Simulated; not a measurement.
# Reflectivity of AlRu

AlRu (space group Pm3̄m, No. 221), with a = 2.992 Å. The run used LDA, from independent transitions between the bands, on a mesh of 14 × 14 × 14 k-points. The carriers enter as a Drude term with a damping of 0.05 eV, which is set by hand.

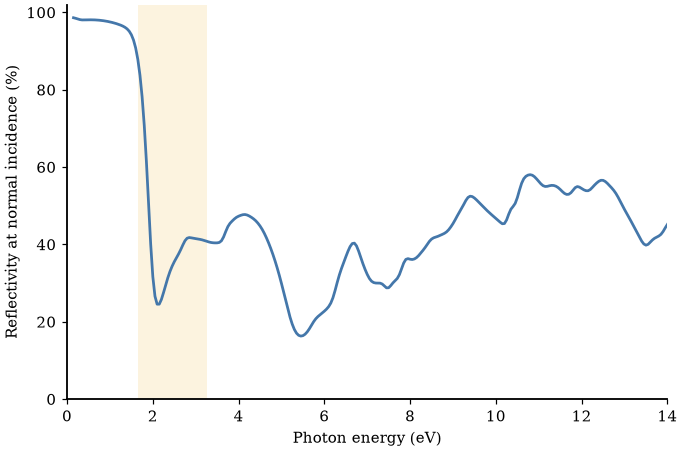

At 0.5 eV the metal reflects 98 % of the light. Within the visible range (shaded) the value runs between 25 and 88 %. Reflectivity falls under one half at 1.9 eV. The carriers alone would have a plasma energy of 7.8 eV; transitions between bands shape the curve as well.

Local fields are left out.

Unless a measurement is named, the values are calculated.

Measured cost: 11 s on 4 threads of Intel Xeon at 2.70GHz, shared host (SCF and optical response, LDA, AlRu, 2 atoms, k-mesh 11×11×11, cutoff 420 eV, dense mesh 14×14×14).
